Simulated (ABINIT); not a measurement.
## A GW run on BaIBr (Pnma) in ABINIT, with inputs changed

Aim: change inputs of a GW run on BaIBr (Pnma) and see what moves.

Method: LDA and many-body steps on it, plane waves, in ABINIT 10.8.3.

## Step 1: The structure

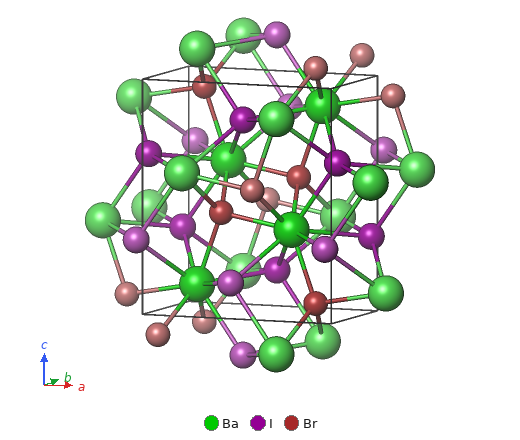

The starting structure, seen slightly off an axis (barium green, iodine purple, bromine red). Some periodic images of atoms are drawn too.

The cell and positions are those that the Materials Project relaxed with its own functionals (PBE, PBE+U or r2SCAN), kept fixed. Spin-orbit coupling is left out unless a step names it.

## Step 2: Screening, 1×2×1 mesh, 214 bands, screening to 87.1 eV

This step: ABINIT 10.8.3; RPA screening on LDA, plane waves, norm-conserving pseudopotentials.

The RPA dielectric matrix is built and inverted for each q.

File run.abi:

```
acell 3*1.0 Angstrom
rprim 
  8.814460390000 0.000000000000 0.000000000000
  0.000000000000 5.124291030000 0.000000000000
  0.000000000000 0.000000000000 10.191678390000
ntypat 3
znucl 56 53 35
natom 12
typat 1 1 1 1 2 2 2 2 3 3 3 3
xred 
  0.728824540000 0.250000000000 0.375137030000
  0.271175460000 0.750000000000 0.624862970000
  0.771175460000 0.750000000000 0.875137030000
  0.228824540000 0.250000000000 0.124862970000
  0.471610560000 0.250000000000 0.831776550000
  0.528389440000 0.750000000000 0.168223450000
  0.028389440000 0.750000000000 0.331776550000
  0.971610560000 0.250000000000 0.668223450000
  0.856471900000 0.250000000000 0.066685850000
  0.143528100000 0.750000000000 0.933314150000
  0.643528100000 0.750000000000 0.566685850000
  0.356471900000 0.250000000000 0.433314150000
pp_dirpath "pseudos"
pseudos "Ba.upf, I.upf, Br.upf"
ecut 31
ngkpt 1 2 1
nshiftk 1
shiftk 0 0 0
kptopt 1
chksymbreak 0
istwfk *1
occopt 1
irdwfk 1
optdriver 3
nband 214
ecuteps 3.2
inclvkb 2
awtr 1
symchi 1
indata_prefix "in"
outdata_prefix "out"
tmpdata_prefix "tmp"
```

Command:

```bash
> OMP_NUM_THREADS=1 mpirun -n 8 abinit run.abi > log
```

The program printed:

```text
.Version 10.8.3 of ABINIT. v10.8.2 released Aug 2026.

 Symmetries : space group Pn m a (# 62); Bravais oP (primitive ortho.)
[... echo of the input left out ...]
== DATASET  1 ==================================================================
-   mpi_nproc: 8, omp_nthreads: 1 (-1 if OMP is not activated)

--- !DatasetInfo
iteration_state: {dtset: 1, }
dimensions: {natom: 12, nkpt: 2, mband: 214, nsppol: 1, nspinor: 1, nspden: 1, mpw: 25584, }
cutoff_energies: {ecut:  31.0, pawecutdg:  -1.0, }
electrons: {nelect:   9.60000000E+01, charge:   0.00000000E+00, occopt:   1.00000000E+00, tsmear:   1.00000000E-02, }

 SCREENING: Calculation of the susceptibility and dielectric matrices

 Based on a program developped by R.W. Godby, V. Olevano, G. Onida, and L. Reining.
 Incorporated in ABINIT by V. Olevano, G.-M. Rignanese, and M. Torrent.
.Using double precision arithmetic ; gwpc =  8

[... cell and pseudopotentials left out ...]
--------------------------------------------------------------------------------

 ==== K-mesh for the wavefunctions ====
 Number of points in the irreducible wedge :     2
[... list of points left out ...]
 Together with  8 symmetry operations and time-reversal symmetry
 yields     2 points in the full Brillouin Zone.

 ==== Q-mesh for the screening function ====
 Number of points in the irreducible wedge :     2
[... list of points left out ...]
 Together with  8 symmetry operations and time-reversal symmetry
 yields     2 points in the full Brillouin Zone.

 setmesh: FFT mesh size selected  =    60x   32x   64
          total number of points  =       122880

 vcoul_init : cutoff-mode = AUXILIARY_FUNCTION
 q-points for optical limit:   1
     1)      0.000010    0.000020    0.000030

- screening: taking advantage of time-reversal symmetry
- Maximum band index for partially occupied states nbvw = 48
- Remaining bands to be divided among processors   nbcw = 166
- Number of bands treated by each node ~20

 Number of electrons calculated from density =   96.0000; Expected =   96.0000
 average of density, n =  0.030903
 r_s =    1.9768
 omega_plasma =   16.9572 [eV]

 calculating chi0 at frequencies [eV] :
  1    0.000000E+00    0.000000E+00
  2    0.000000E+00    1.695725E+01

--------------------------------------------------------------------------------
  q-point number  1        q = ( 0.000000, 0.000000, 0.000000) [r.l.u.]
--------------------------------------------------------------------------------
[... chi0 elements left out ...]
 For q-point:  0.000010 0.000020 0.000030
  dielectric constant =   4.4027
  dielectric constant without local fields =   5.1567

  Average fulfillment of the sum rule on Im[epsilon] for q-point    1 :     73.77  [%]
[... wings left out ...]
  q-point number  2        q = ( 0.000000, 0.500000, 0.000000) [r.l.u.]
--------------------------------------------------------------------------------
[... chi0 elements left out ...]
  Average fulfillment of the sum rule on Im[epsilon] for q-point    2 :     74.92  [%]

== END DATASET(S) ==============================================================
================================================================================

 -outvars: echo values of variables after computation  --------
           etotal      0.0000000000E+00
            nband         214
             nkpt           2
          spgroup          62
 [... the other variables as echoed above ...]

 Calculation completed.
```

It took 3.5 min on 8 MPI ranks of Arm Neoverse N1, shared host; peak memory 6 GiB; 28 min of CPU time.

This step gave:

```yaml
eps_infinity_with_local_fields_on_this_mesh_along_the_program_s_q_direction: 4.403
the_same_without_local_fields: 5.157
plasma_frequency: 16.96 eV
plane_waves_in_the_screening_matrix: 833
```

Local fields lower ε∞ by 15 %. On a Γ-centred mesh this coarse the value itself is usually too large, while a short band sum pulls it down.

## Step 3: Base

The self-energy is evaluated for the states that the input lists, and the levels follow from it, in one-shot runs by the linearised quasiparticle equation.

This step: G0W0 on LDA, plane waves, norm-conserving pseudopotentials.

Edit run.abi of step 2 so:

```diff
@@ -33,8 +33,15 @@
 irdwfk 1
-optdriver 3
+optdriver 4
 nband 214
+gwcalctyp 0
+ecutsigx 31
+symsigma 1
+nkptgw 1
+kptgw 
+  0.0000000000 0.0000000000 0.0000000000
+bdgw 
+  47 50
 ecuteps 3.2
-inclvkb 2
-awtr 1
-symchi 1
+irdscr 1
+ppmodel 1
 indata_prefix "in"
```

The program printed:

```text
.Version 10.8.3 of ABINIT. v10.8.2 released Aug 2026.

 Symmetries : space group Pn m a (# 62); Bravais oP (primitive ortho.)
[... echo of the input left out ...]
== DATASET  1 ==================================================================
-   mpi_nproc: 8, omp_nthreads: 1 (-1 if OMP is not activated)

--- !DatasetInfo
iteration_state: {dtset: 1, }
dimensions: {natom: 12, nkpt: 2, mband: 214, nsppol: 1, nspinor: 1, nspden: 1, mpw: 25584, }
cutoff_energies: {ecut:  31.0, pawecutdg:  -1.0, }
electrons: {nelect:   9.60000000E+01, charge:   0.00000000E+00, occopt:   1.00000000E+00, tsmear:   1.00000000E-02, }

 SIGMA: Calculation of the GW corrections

 Based on a program developped by R.W. Godby, V. Olevano, G. Onida, and L. Reining.
 Incorporated in ABINIT by V. Olevano, G.-M. Rignanese, and M. Torrent.
.Using double precision arithmetic ; gwpc =  8

[... cell and pseudopotentials left out ...]
--------------------------------------------------------------------------------

 ==== K-mesh for the wavefunctions ====
 Number of points in the irreducible wedge :     2
[... list of points left out ...]
 Together with  8 symmetry operations and time-reversal symmetry
 yields     2 points in the full Brillouin Zone.

 ==== Q-mesh for screening function ====
 Number of points in the irreducible wedge :     2
[... list of points left out ...]
 Together with  8 symmetry operations and time-reversal symmetry
 yields     2 points in the full Brillouin Zone.

 vcoul_init : cutoff-mode = AUXILIARY_FUNCTION
 q-points for optical limit:   1
     1)      0.000010    0.000020    0.000030
 setmesh: FFT mesh size selected  =    90x   50x  100
          total number of points  =       450000

 Number of electrons calculated from density =   96.0000; Expected =   96.0000
 average of density, n =  0.030903
 r_s =    1.9768
 omega_plasma =   16.9572 [eV]

 === KS Band Gaps ===
  >>>> For spin  1
   Minimum direct gap =   3.3512 [eV], located at k-point      :   0.0000  0.0000  0.0000
   Fundamental gap    =   3.3512 [eV], Top of valence bands at :   0.0000  0.0000  0.0000
                                       Bottom of conduction at :   0.0000  0.0000  0.0000
 SIGMA fundamental parameters:
 PLASMON POLE MODEL  1
 number of plane-waves for SigmaX                25569
 number of plane-waves for SigmaC and W            833
 number of plane-waves for wavefunctions         25569
 number of bands                                   214
 number of independent spin polarizations            1
 number of spinorial components                      1
 number of k-points in IBZ                           2
 number of q-points in IBZ                           2
 number of symmetry operations                       8
 number of k-points in BZ                            2
 number of q-points in BZ                            2
 number of frequencies for dSigma/dE                 9
 frequency step for dSigma/dE [eV]                0.25
 number of omega for Sigma on real axis              0
 max omega for Sigma on real axis  [eV]           0.00
 zcut for avoiding poles [eV]                     0.10

 EPSILON^-1 parameters (SCR file):
 dimension of the eps^-1 matrix on file            833
 dimension of the eps^-1 matrix used               833
 number of plane-waves for wavefunctions         25569
 number of bands                                   214
 number of q-points in IBZ                           2
 number of frequencies                               2
 number of real frequencies                          1
 number of imag frequencies                          1

 matrix elements of self-energy operator (all in [eV])

 Perturbative Calculation

--- !SelfEnergy_ee
iteration_state: {dtset: 1, }
kpoint     : [   0.000,    0.000,    0.000, ]
spin       : 1
KS_gap     :    3.351
QP_gap     :    5.005
Delta_QP_KS:    1.654
data: !SigmaeeData |
     Band     E0 <VxcDFT>   SigX SigC(E0)      Z dSigC/dE  Sig(E)    E-E0       E
       47   2.087 -11.882 -15.395   2.698   0.800  -0.250 -12.534  -0.653   1.434
       48   2.214 -11.706 -15.106   2.614   0.803  -0.245 -12.337  -0.631   1.584
       49   5.566  -8.364  -3.947  -3.175   0.823  -0.215  -7.341   1.023   6.589
       50   6.059  -8.241  -3.628  -3.312   0.827  -0.210  -7.165   1.075   7.135

== END DATASET(S) ==============================================================
================================================================================

 -outvars: echo values of variables after computation  --------
           etotal      0.0000000000E+00
            nband         214
             nkpt           2
          spgroup          62
 [... the other variables as echoed above ...]

 Calculation completed.
```

Wall time 23 s (8 MPI ranks); peak memory 2.9 GiB.

Numbers from this step:

- G0W0 gap on the points computed: 5.005 eV
- starting gap on the mesh: 3.351 eV
- k of the valence top: 0, 0, 0
- k of the conduction bottom: 0, 0, 0
- Z at the valence top: 0.803
- Z at the conduction bottom: 0.823
- least direct G0W0 gap on the computed points: 5.005 eV

The gap on the mesh goes from 3.35 eV to 5.01 eV, a correction of +1.65 eV.

## Step 4: Exchange cutoff

Edit run.abi of step 3 so:

```diff
@@ -36,3 +36,3 @@
 gwcalctyp 0
-ecutsigx 31
+ecutsigx 9.3
 symsigma 1
```

The program printed:

```text
.Version 10.8.3 of ABINIT. v10.8.2 released Aug 2026.

 Symmetries : space group Pn m a (# 62); Bravais oP (primitive ortho.)
[... echo of the input left out ...]
== DATASET  1 ==================================================================
-   mpi_nproc: 8, omp_nthreads: 1 (-1 if OMP is not activated)

--- !DatasetInfo
iteration_state: {dtset: 1, }
dimensions: {natom: 12, nkpt: 2, mband: 214, nsppol: 1, nspinor: 1, nspden: 1, mpw: 25584, }
cutoff_energies: {ecut:  31.0, pawecutdg:  -1.0, }
electrons: {nelect:   9.60000000E+01, charge:   0.00000000E+00, occopt:   1.00000000E+00, tsmear:   1.00000000E-02, }

 SIGMA: Calculation of the GW corrections

 Based on a program developped by R.W. Godby, V. Olevano, G. Onida, and L. Reining.
 Incorporated in ABINIT by V. Olevano, G.-M. Rignanese, and M. Torrent.
.Using double precision arithmetic ; gwpc =  8

[... cell and pseudopotentials left out ...]
--------------------------------------------------------------------------------

 ==== K-mesh for the wavefunctions ====
 Number of points in the irreducible wedge :     2
[... list of points left out ...]
 Together with  8 symmetry operations and time-reversal symmetry
 yields     2 points in the full Brillouin Zone.

 ==== Q-mesh for screening function ====
 Number of points in the irreducible wedge :     2
[... list of points left out ...]
 Together with  8 symmetry operations and time-reversal symmetry
 yields     2 points in the full Brillouin Zone.

 vcoul_init : cutoff-mode = AUXILIARY_FUNCTION
 q-points for optical limit:   1
     1)      0.000010    0.000020    0.000030
 setmesh: FFT mesh size selected  =    72x   40x   80
          total number of points  =       230400

 Number of electrons calculated from density =   96.0000; Expected =   96.0000
[...]
number of k-points in IBZ                           2
 number of q-points in IBZ                           2
 number of symmetry operations                       8
 number of k-points in BZ                            2
 number of q-points in BZ                            2
 number of frequencies for dSigma/dE                 9
 frequency step for dSigma/dE [eV]                0.25
 number of omega for Sigma on real axis              0
 max omega for Sigma on real axis  [eV]           0.00
 zcut for avoiding poles [eV]                     0.10

 EPSILON^-1 parameters (SCR file):
 dimension of the eps^-1 matrix on file            833
 dimension of the eps^-1 matrix used               833
 number of plane-waves for wavefunctions         25569
 number of bands                                   214
 number of q-points in IBZ                           2
 number of frequencies                               2
 number of real frequencies                          1
 number of imag frequencies                          1

 matrix elements of self-energy operator (all in [eV])

 Perturbative Calculation

--- !SelfEnergy_ee
iteration_state: {dtset: 1, }
kpoint     : [   0.000,    0.000,    0.000, ]
spin       : 1
KS_gap     :    3.351
QP_gap     :    5.004
Delta_QP_KS:    1.653
data: !SigmaeeData |
     Band     E0 <VxcDFT>   SigX SigC(E0)      Z dSigC/dE  Sig(E)    E-E0       E
       47   2.087 -11.882 -15.393   2.698   0.800  -0.250 -12.533  -0.651   1.436
       48   2.214 -11.706 -15.104   2.614   0.803  -0.245 -12.336  -0.629   1.585
       49   5.566  -8.364  -3.946  -3.175   0.823  -0.215  -7.340   1.024   6.589
       50   6.059  -8.241  -3.624  -3.312   0.827  -0.210  -7.162   1.079   7.138

== END DATASET(S) ==============================================================
================================================================================

 -outvars: echo values of variables after computation  --------
           etotal      0.0000000000E+00
            nband         214
             nkpt           2
          spgroup          62
 [... the other variables as echoed above ...]

 Calculation completed.
```

The job ended after 22 s (8 MPI ranks; peak memory 2.8 GiB; 2.9 min of CPU time).

This step gave:

| Item | Value |
| --- | --- |
| G0W0 gap on the points computed | 5.004 eV |
| starting gap on the mesh | 3.351 eV |
| k of the valence top | 0, 0, 0 |
| k of the conduction bottom | 0, 0, 0 |
| Z at the valence top | 0.803 |
| Z at the conduction bottom | 0.823 |
| least direct G0W0 gap on the computed points | 5.004 eV |

## Step 5: Broadening of the poles

Edit run.abi of step 4 so:

```diff
@@ -36,3 +36,3 @@
 gwcalctyp 0
-ecutsigx 9.3
+ecutsigx 31
 symsigma 1
@@ -46,2 +46,3 @@
 ppmodel 1
+zcut 1.0 eV
 indata_prefix "in"
```

The program printed:

```text
.Version 10.8.3 of ABINIT. v10.8.2 released Aug 2026.

 Symmetries : space group Pn m a (# 62); Bravais oP (primitive ortho.)
[... echo of the input left out ...]
== DATASET  1 ==================================================================
-   mpi_nproc: 8, omp_nthreads: 1 (-1 if OMP is not activated)

--- !DatasetInfo
iteration_state: {dtset: 1, }
dimensions: {natom: 12, nkpt: 2, mband: 214, nsppol: 1, nspinor: 1, nspden: 1, mpw: 25584, }
cutoff_energies: {ecut:  31.0, pawecutdg:  -1.0, }
[...]
48   2.214 -11.706 -15.106   2.614   0.803  -0.245 -12.337  -0.631   1.584
       49   5.566  -8.364  -3.947  -3.175   0.823  -0.215  -7.341   1.023   6.589
       50   6.059  -8.241  -3.628  -3.312   0.827  -0.210  -7.165   1.076   7.135

== END DATASET(S) ==============================================================
================================================================================

 -outvars: echo values of variables after computation  --------
           etotal      0.0000000000E+00
            nband         214
             nkpt           2
          spgroup          62
 [... the other variables as echoed above ...]

 Calculation completed.
```

Wall time 24 s (8 MPI ranks); peak memory 2.9 GiB.

Numbers from this step:

- G0W0 gap on the points computed: 5.005 eV
- starting gap on the mesh: 3.351 eV
- k of the valence top: 0, 0, 0
- k of the conduction bottom: 0, 0, 0
- least direct G0W0 gap on the computed points: 5.005 eV

Against G0W0 in ABINIT (1×2×1 mesh, 214 bands, screening to 87.1 eV, Godby-Needs plasmon pole), the gap moves by +0.000 eV.

## Step 6: No symmetry in the self-energy

Edit run.abi of step 5 so:

```diff
@@ -37,3 +37,3 @@
 ecutsigx 31
-symsigma 1
+symsigma 0
 nkptgw 1
@@ -46,3 +46,2 @@
 ppmodel 1
-zcut 1.0 eV
 indata_prefix "in"
```

The program printed:

```text
.Version 10.8.3 of ABINIT. v10.8.2 released Aug 2026.

 Symmetries : space group Pn m a (# 62); Bravais oP (primitive ortho.)
[... echo of the input left out ...]
== DATASET  1 ==================================================================
-   mpi_nproc: 8, omp_nthreads: 1 (-1 if OMP is not activated)

--- !DatasetInfo
iteration_state: {dtset: 1, }
dimensions: {natom: 12, nkpt: 2, mband: 214, nsppol: 1, nspinor: 1, nspden: 1, mpw: 25584, }
cutoff_energies: {ecut:  31.0, pawecutdg:  -1.0, }
[...]
48   2.214 -11.706 -15.106   2.614   0.803  -0.245 -12.337  -0.631   1.584
       49   5.566  -8.364  -3.947  -3.175   0.823  -0.215  -7.341   1.023   6.589
       50   6.059  -8.241  -3.628  -3.312   0.827  -0.210  -7.165   1.075   7.135

== END DATASET(S) ==============================================================
================================================================================

 -outvars: echo values of variables after computation  --------
           etotal      0.0000000000E+00
            nband         214
             nkpt           2
          spgroup          62
 [... the other variables as echoed above ...]

 Calculation completed.
```

The job ended after 23 s (8 MPI ranks; peak memory 2.9 GiB).

Numbers from this step:

```
G0W0 gap on the points computed              : 5.005 eV
starting gap on the mesh                     : 3.351 eV
k of the valence top                         : 0, 0, 0
k of the conduction bottom                   : 0, 0, 0
least direct G0W0 gap on the computed points : 5.005 eV
```

Against G0W0 in ABINIT (1×2×1 mesh, 214 bands, screening to 87.1 eV, Godby-Needs plasmon pole), the gap moves by +0.000 eV.

(Part 1 of 2 ends here.)

[Paths, hosts, dates, memory and timing lines, banners, echoed tables and standing remarks are left out of the program output.]

[Logs are printed without paths, hosts, clocks, repeated set-up lines and the standing remarks that a program may print on its own settings, such as how far it seeks lower states.]

[Runs of the session that timed out or met a known fault of the program may be left out.]

[Hosts, paths, dates, database ids (printed as entryN), source tags and the programs' standing remarks are cut or masked in the printed files.]

[G0W0 gaps are taken among the corrected bands and points alone; a level outside them can change the order at an edge.]

[Where the unnamed code stands beside ABINIT at settings called matched, ABINIT's density can come from a denser mesh and the files from another edition; pairs whose starting gaps differed by over 0.03 eV were left out, so agreement reads better than it is.]
